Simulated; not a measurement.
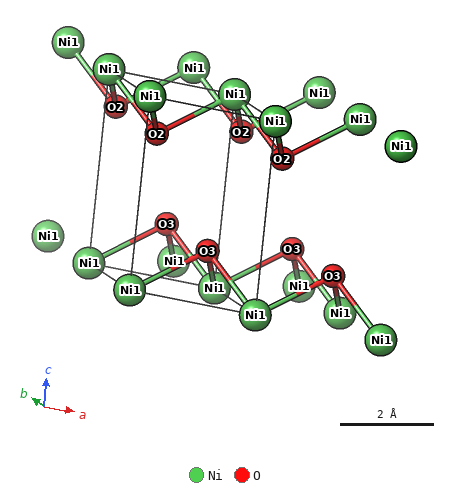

Fig. 1: The structure as given in the input (ball-and-stick view of the reduced cell, repeated 2 × 2 × 1, seen slightly off an axis; atoms are numbered from 1 in the order of the input). An atom can appear more than once, as a periodic image.

## NiO2: geometry relaxation (part 1 of 3)

The run: geometry relaxation of NiO2 (3 atoms in the cell). Method and program: DFT PBE+U, scalar-relativistic, plane waves, PAW, Ueff = 7.2 eV on Ni d, spin-polarised.

The structure derives from an entry of the Crystallography Open Database. Figures and captions count atoms from 1; the log counts them from 0 in places.

### Input file
```yaml
crystal:
  lattice:
    - [2.4376995568, -1.4070497442, 0.0]
    - [2.4376995568, 1.4070497442, 0.0]
    - [-1.6073197078, 0.0, 4.5253091771]
  atoms:
    - { symbol: Ni, position: [0.0, 0.0, 0.0], spin: 1.07 }
    - { symbol: O, position: [0.738, 0.738, 0.231] }
    - { symbol: O, position: [0.262, 0.262, 0.769] }
basis:
  ecutwfc: 420
  ecutrho_ratio: 4
kpoints:
  mp_grid: { grid: [12, 12, 6] }
hamiltonian:
  xc: pbe
  hubbard: { sites: [{ species: Ni, l: d, u_eff: 7.2 }] }
scf:
  occupations: { method: gaussian, width: 0.05 }
  lower_state_search: "off"
output:
  forces: true
  stress: true
  eigenvalues: true
  populations: true
magnetization:
  spin_polarized: true
relax:
  f_tol: 0.02
  max_steps: 40
  cell: { stress_tol: 0.2, fix: [volume] }
checkpoint:
  read: start.run
  write: ck
  compress: false
  write_wavefunctions: false
  write_every: 100000
```

Command:
```bash
dft run input.yaml --threads 4 --pin off --max-ram 9216MiB --backend cpu --events-out ev --progress --plain --runs-dir out
```

### The program's output
```
Warning: checkpoint.read: spin seed differs: saved a3a5d16c3e81…, current 73ad189870dc…; the loaded state replaces the seed-built initial guess (but the starting_ns of a DFT+U solve that opens without the state's occupation matrices), so the run may converge into the producing seed's basin, or, where the symmetry group that follows from this deck's starting moments and starting_ns does not hold the saved magnetisation, lose that magnetisation at its first build. Where atoms have moved since the state was saved, this difference can also decide whether moments are moved with them. A self-consistent run of this deck without the state starts from its starting moments and, under a DFT+U term, its starting_ns
Ni: projections on atomic orbitals take those of the free atom [Ne] 3s2 3p6 3d8 4s2, of charge +0.00 (hamiltonian.pseudopotentials.projection_atoms); the dataset's partial waves leave at most 1.6e-6 of an orbital's norm unspanned inside its sphere
O: projections on atomic orbitals take those of the free atom [He] 2s2 2p4, of charge +0.00 (hamiltonian.pseudopotentials.projection_atoms); the dataset's partial waves leave at most 1.9e-8 of an orbital's norm unspanned inside its sphere
Engine: dft, aarch64-unknown-linux-gnu
Pseudopotentials: kind: paw
Pseudopotential: Ni, paw, valence charge 18, recommended cutoff 420 eV (normal), Ni.paw
Pseudopotential: O, paw, valence charge 6, recommended cutoff 420 eV (normal), O.paw
Functional definition: PBE
  parameter kappa = 0.804
  parameter beta = 0.06672455060314922
  exchange = pbe_x(kappa = kappa, mu = beta*pi^2/3)
  correlation = pbe_c(beta = beta)
Crystal: 3 atoms, lattice volume = 31.043 Å³
Basis set: ecut = 420 eV, 613 PW (Γ), exchange–correlation on 40×40×72 points (8 copies of the dense FFT grid, shifted against one another)
Bands: 20, of which v1, the nominal top of the filled ones, is band 15 counted from 1 (14 counted from 0)
Symmetry: 4 space group operations
Space group: C2/m (ITA 12), of the structure as read, at distance tolerance 3.1e-5 Å
Magnetic group: BNS 12.58 (UNI 65), of the structure as read, at distance tolerance 3.1e-5 Å
k-points: 242 of 864
Non-local potential: Ni, projectors of the file, l = 0: 3, l = 1: 2, l = 2: 3, l = 3: 1
Non-local potential: O, projectors of the file, l = 0: 2, l = 1: 2, l = 2: 1
PAW form: soft (Blöchl's): semilocal exchange-correlation on the pseudo side does not see the compensation charge
PAW one-centre angular grid: Ni, 590 points (default); XC on 64 Gauss nodes
PAW one-centre angular grid: O, 110 points (default); XC on 64 Gauss nodes
Initial density: read from a saved state, or passed on in memory by an earlier SCF of this step, an earlier step, the calling program or the single point that the run made first
Stability of the state it starts from, as read at its close in the collinear treatment: not read negative (Ritz values of 1 − χ₀K, real part plus size of imaginary part, from 0.25 to 0.26, by its mixing steps under the symmetry group of the SCF that read it); its run was given moments
Starting moments: Σ|m| = 1.07 μB on 1 of 3 sites; this step starts from the density that it was given
Initial wavefunctions: pseudopotential atomic-orbital guess
Functional: x = pbe(κ = 0.804, μ = 0.2195149727645171), c = pbe(β = 0.06672455060314922)
iter 1 solved again at ethr=5.55e-8 eV; its pass at ethr=3.10e-3 eV (dr2=1.66e-5 eV) is discarded
SCF iter   1: F=—  HF=-6967.971642 eV  |F-HF|=—  |Δ(HF+E_count)|=         —  Δρ=5.49e-6 (↑5.49e-6 ↓4.88e-6)  dr2=5.66e-9  dr2_m=4.39e-9  M=-0.000 μB ∫|m|=2.052 μB  β_m=0.30  ethr=5.55e-8  ⟨swp⟩=3.9  Hψ=70573  notcnv=0
preconditioner: auto → none  [metal: Δε(μ)=0.009 eV  Ē_g=15.032 eV  σ=0.050 eV  W_gap=0.11  n_scr=8 (ndim 8)  ℏωp=31.3 eV  f_vac=0.139  D(μ)=0.32/eV (n_scr^D=0)]
SCF iter   2: F=-6967.971642 eV  HF=-6967.971642 eV  |F-HF|=3.02e-10  |Δ(HF+E_count)|=   5.03e-8  Δρ=4.60e-6 (↑3.58e-6 ↓4.60e-6)  dr2=5.62e-9  dr2_m=2.98e-9  M=-0.000 μB ∫|m|=2.052 μB  ethr=1.89e-11  ⟨swp⟩=6.4  Hψ=40632  notcnv=0
WARN: the net moment that the starting moments add up to was not kept: the SCF closed with a net magnetisation of 2.4e-14 μB in size, at most 0.1 of the 1.07 μB that the starting moments add up to as vectors. Its absolute magnetisation is 2.1e0 μB, where they sum to 1.07 μB in size (1 site): that figure counts also what cancels out within the cell. The system's net moment may be that small; this SCF shows only that its start led to no larger one. This SCF took its magnetisation from a saved state (the deck's checkpoint.read, a session's seed or a resume), or from the single point or search that the run made first, and not from the starting moments. Where the run's atoms have moved since that state, how it is taken is a key of its own (checkpoint.density_extrapolation: follow_atoms, where typed, takes the whole of its magnetisation to them with its atoms, but for some exceptions; the density_extrapolation keyword of a session's seed is the same key). To be rid of a resumed run's state, run its deck in a fresh run directory. To be rid of the state of a single point that the run made first, give starting moments in the input or, where a deck that gives them still makes one, type scf.lower_state_search: off. To try another start, run it without that state.
SCF 1 converged in 2 iterations: F = -6967.971642 eV  dr2 = 5.62e-9
  greatest PAW one-centre occupation: 1.000 electrons in one spin orbital (limit 2), on the Ni atom at site 0 (counted from 0), in its partial waves of l = 1
relax step   1: F+E_penalty+E_count = -6967.97164216 eV  Δ(F+E_penalty+E_count) = +0.000e0 eV  max|allowed force component| = 8.840e-1 eV/Å  Δτ_max = 0.0000 Å  P = +1.425 GPa  Ω = 31.043 Å³  fix = [volume]  reactions: volume +1.425 GPa  (2 SCF iters, dr2 threshold 1.00e-7 eV, accepted)
Basis set: ecut = 420 eV, 611 PW (Γ), exchange–correlation on 40×40×72 points (8 copies of the dense FFT grid, shifted against one another)
Initial density: handed on by an earlier stage of this run
Initial wavefunctions: those handed on with the density
iter 1 solved again at ethr=4.03e-5 eV; its pass at ethr=3.10e-3 eV (dr2=1.21e-2 eV) is discarded
SCF iter   1: F=—  HF=-6968.041839 eV  |F-HF|=—  |Δ(HF+E_count)|=         —  Δρ=5.87e-3 (↑5.10e-3 ↓5.87e-3)  dr2=1.22e-2  dr2_m=2.85e-3  M=-0.000 μB ∫|m|=2.061 μB  β_m=0.30  ethr=4.03e-5  ⟨swp⟩=2.0  Hψ=61814  notcnv=0
preconditioner: auto → Kerker (q_TF=auto, 2.713 Å⁻¹)  [metal: Δε(μ)=0.025 eV  Ē_g=15.041 eV  σ=0.050 eV  W_gap=0.27  n_scr=10 (ndim 8)  ℏωp=31.3 eV  f_vac=0.135  D(μ)=0.35/eV (n_scr^D=2)]
spin=Collinear: Kerker preconditioning applied to the charge; magnetization (m = ρ↑ − ρ↓) channel mixes plain (no charge-response kernel on spin).
SCF iter   2: F=—  HF=-6968.043724 eV  |F-HF|=—  |Δ(HF+E_count)|=   1.88e-3  Δρ=3.60e-3 (↑3.60e-3 ↓3.55e-3)  dr2=2.25e-3  dr2_m=1.69e-3  M=-0.000 μB ∫|m|=2.067 μB  β_m=0.41  ethr=4.03e-5  ⟨swp⟩=2.2  Hψ=11265  notcnv=0
SCF iter   3: F=—  HF=-6968.046136 eV  |F-HF|=—  |Δ(HF+E_count)|=   2.41e-3  Δρ=2.35e-3 (↑2.09e-3 ↓2.35e-3)  dr2=1.17e-3  dr2_m=6.46e-4  M=-0.000 μB ∫|m|=2.071 μB  β_m=0.61  ethr=7.49e-6  ⟨swp⟩=2.2  Hψ=15126  notcnv=0
SCF iter   4: F=—  HF=-6968.047522 eV  |F-HF|=—  |Δ(HF+E_count)|=   1.39e-3  Δρ=9.71e-4 (↑9.71e-4 ↓5.91e-4)  dr2=1.89e-4  dr2_m=1.02e-4  M=-0.000 μB ∫|m|=2.082 μB  β_m=0.74  ethr=3.89e-6  ⟨swp⟩=2.0  Hψ=15081  notcnv=0
SCF iter   5: F=—  HF=-6968.047605 eV  |F-HF|=—  |Δ(HF+E_count)|=   8.27e-5  Δρ=4.72e-4 (↑3.23e-4 ↓4.72e-4)  dr2=2.07e-5  dr2_m=4.01e-5  M=-0.000 μB ∫|m|=2.090 μB  β_m=0.87  ethr=6.29e-7  ⟨swp⟩=2.8  Hψ=17295  notcnv=0
SCF iter   6: F=—  HF=-6968.047680 eV  |F-HF|=—  |Δ(HF+E_count)|=   7.52e-5  Δρ=1.79e-4 (↑1.79e-4 ↓1.01e-4)  dr2=2.15e-6  dr2_m=5.06e-6  M=-0.000 μB ∫|m|=2.099 μB  β_m=0.93  ethr=6.89e-8  ⟨swp⟩=2.2  Hψ=15328  notcnv=0
SCF iter   7: F=—  HF=-6968.047690 eV  |F-HF|=—  |Δ(HF+E_count)|=   1.02e-5  Δρ=4.93e-5 (↑3.83e-5 ↓4.93e-5)  dr2=4.34e-7  dr2_m=3.90e-7  M=-0.000 μB ∫|m|=2.104 μB  β_m=0.97  ethr=7.15e-9  ⟨swp⟩=2.2  Hψ=16617  notcnv=0
SCF iter   8: F=—  HF=-6968.047691 eV  |F-HF|=—  |Δ(HF+E_count)|=   1.05e-6  Δρ=2.30e-5 (↑2.30e-5 ↓2.13e-5)  dr2=3.52e-7  dr2_m=3.91e-8  M=-0.000 μB ∫|m|=2.105 μB  β_m=0.98  ethr=1.00e-9  ⟨swp⟩=5.9  Hψ=42935  notcnv=0
SCF iter   9: F=-6968.047692 eV  HF=-6968.047692 eV  |F-HF|=1.37e-8  |Δ(HF+E_count)|=   2.54e-7  Δρ=1.39e-5 (↑6.48e-6 ↓1.39e-5)  dr2=6.28e-8  dr2_m=8.52e-9  M=-0.000 μB ∫|m|=2.105 μB  ethr=1.00e-9  ⟨swp⟩=5.0  Hψ=42115  notcnv=0
the net moment that the starting moments add up to was not kept: the SCF closed with a net magnetisation of 2.4e-14 μB in size, at most 0.1 of the 1.07 μB that the starting moments add up to as vectors. Its absolute magnetisation is 2.2e0 μB, where they sum to 1.07 μB in size (1 site): that figure counts also what cancels out within the cell.
SCF 2 converged in 9 iterations: F = -6968.047692 eV  dr2 = 6.28e-8
relax step   2: F+E_penalty+E_count = -6968.04769153 eV  Δ(F+E_penalty+E_count) = -7.605e-2 eV  max|allowed force component| = 3.954e-1 eV/Å  Δτ_max = 0.0221 Å  P = +2.350 GPa  Ω = 31.043 Å³  energy of the carried Pulay correction = +1.677e-16 eV  fix = [volume]  reactions: volume +2.350 GPa  (9 SCF iters, dr2 threshold 3.00e-7 eV, accepted)
Basis set: ecut = 420 eV, 601 PW (Γ), exchange–correlation on 40×40×72 points (8 copies of the dense FFT grid, shifted against one another)
iter 1 solved again at ethr=3.14e-5 eV; its pass at ethr=3.10e-3 eV (dr2=9.41e-3 eV) is discarded
SCF iter   1: F=—  HF=-6968.062656 eV  |F-HF|=—  |Δ(HF+E_count)|=         —  Δρ=5.16e-3 (↑5.16e-3 ↓4.50e-3)  dr2=1.01e-2  dr2_m=2.56e-3  M=-0.000 μB ∫|m|=2.100 μB  β_m=0.30  ethr=3.14e-5  ⟨swp⟩=2.0  Hψ=62183  notcnv=0
preconditioner: auto → Kerker (q_TF=auto, 2.713 Å⁻¹)  [metal: Δε(μ)=0.033 eV  Ē_g=15.075 eV  σ=0.050 eV  W_gap=0.35  n_scr=14 (ndim 8)  ℏωp=31.3 eV  f_vac=0.137  D(μ)=0.35/eV (n_scr^D=0)]
spin=Collinear: Kerker preconditioning applied to the charge; magnetization (m = ρ↑ − ρ↓) channel mixes plain (no charge-response kernel on spin).
SCF iter   2: F=—  HF=-6968.063235 eV  |F-HF|=—  |Δ(HF+E_count)|=   5.78e-4  Δρ=3.15e-3 (↑3.15e-3 ↓2.67e-3)  dr2=1.33e-3  dr2_m=1.39e-3  M=-0.000 μB ∫|m|=2.102 μB  β_m=0.38  ethr=3.14e-5  ⟨swp⟩=3.0  Hψ=14641  notcnv=0
SCF iter   3: F=—  HF=-6968.064401 eV  |F-HF|=—  |Δ(HF+E_count)|=   1.17e-3  Δρ=2.05e-3 (↑2.05e-3 ↓1.76e-3)  dr2=6.97e-4  dr2_m=5.90e-4  M=-0.000 μB ∫|m|=2.101 μB  β_m=0.63  ethr=4.43e-6  ⟨swp⟩=2.4  Hψ=15637  notcnv=0
SCF iter   4: F=—  HF=-6968.065382 eV  |F-HF|=—  |Δ(HF+E_count)|=   9.80e-4  Δρ=5.86e-4 (↑5.67e-4 ↓5.86e-4)  dr2=1.72e-4  dr2_m=2.93e-5  M=-0.000 μB ∫|m|=2.102 μB  β_m=0.73  ethr=2.32e-6  ⟨swp⟩=2.0  Hψ=14999  notcnv=0
SCF iter   5: F=—  HF=-6968.065426 eV  |F-HF|=—  |Δ(HF+E_count)|=   4.43e-5  Δρ=2.28e-4 (↑1.77e-4 ↓2.28e-4)  dr2=1.21e-5  dr2_m=8.59e-6  M=-0.000 μB ∫|m|=2.102 μB  β_m=0.87  ethr=5.72e-7  ⟨swp⟩=2.4  Hψ=15614  notcnv=0
SCF iter   6: F=—  HF=-6968.065456 eV  |F-HF|=—  |Δ(HF+E_count)|=   3.02e-5  Δρ=8.93e-5 (↑7.95e-5 ↓8.93e-5)  dr2=5.49e-6  dr2_m=5.99e-7  M=-0.000 μB ∫|m|=2.102 μB  β_m=0.93  ethr=4.04e-8  ⟨swp⟩=2.1  Hψ=16449  notcnv=0
SCF iter   7: F=—  HF=-6968.065460 eV  |F-HF|=—  |Δ(HF+E_count)|=   3.90e-6  Δρ=3.95e-5 (↑3.52e-5 ↓3.95e-5)  dr2=7.19e-7  dr2_m=7.86e-8  M=-0.000 μB ∫|m|=2.102 μB  β_m=0.97  ethr=1.83e-8  ⟨swp⟩=2.2  Hψ=13955  notcnv=0
SCF iter   8: F=-6968.065461 eV  HF=-6968.065461 eV  |F-HF|=1.12e-7  |Δ(HF+E_count)|=   9.22e-7  Δρ=1.61e-5 (↑8.58e-6 ↓1.61e-5)  dr2=2.61e-8  dr2_m=2.77e-8  M=-0.000 μB ∫|m|=2.102 μB  ethr=1.00e-9  ⟨swp⟩=5.7  Hψ=42805  notcnv=0
the net moment that the starting moments add up to was not kept: the SCF closed with a net magnetisation of 2.3e-14 μB in size, at most 0.1 of the 1.07 μB that the starting moments add up to as vectors. Its absolute magnetisation is 2.2e0 μB, where they sum to 1.07 μB in size (1 site): that figure counts also what cancels out within the cell.
SCF 3 converged in 8 iterations: F = -6968.065461 eV  dr2 = 2.61e-8
relax step   3: F+E_penalty+E_count = -6968.06546114 eV  Δ(F+E_penalty+E_count) = -1.777e-2 eV  max|allowed force component| = 1.761e-2 eV/Å  Δτ_max = 0.0265 Å  P = +3.688 GPa  Ω = 31.043 Å³  energy of the carried Pulay correction = +5.983e-15 eV  fix = [volume]  reactions: volume +3.688 GPa  (8 SCF iters, dr2 threshold 3.00e-7 eV, accepted)
Basis set: ecut = 420 eV, 601 PW (Γ), exchange–correlation on 40×40×64 points (8 copies of the dense FFT grid, shifted against one another)
Initial wavefunctions: pseudopotential atomic-orbital guess (no wavefunctions were taken with the density)
iter 1 solved again at ethr=1.12e-7 eV; its pass at ethr=3.10e-3 eV (dr2=3.36e-5 eV) is discarded
```

Run time: the PBE+U fixed-volume relaxation behind this (3 atoms in its input) needed 47 s of wall time on 4 threads of Arm Neoverse V1, with a peak memory of 0.6 GiB. The host was shared with other jobs. The program was a development build.
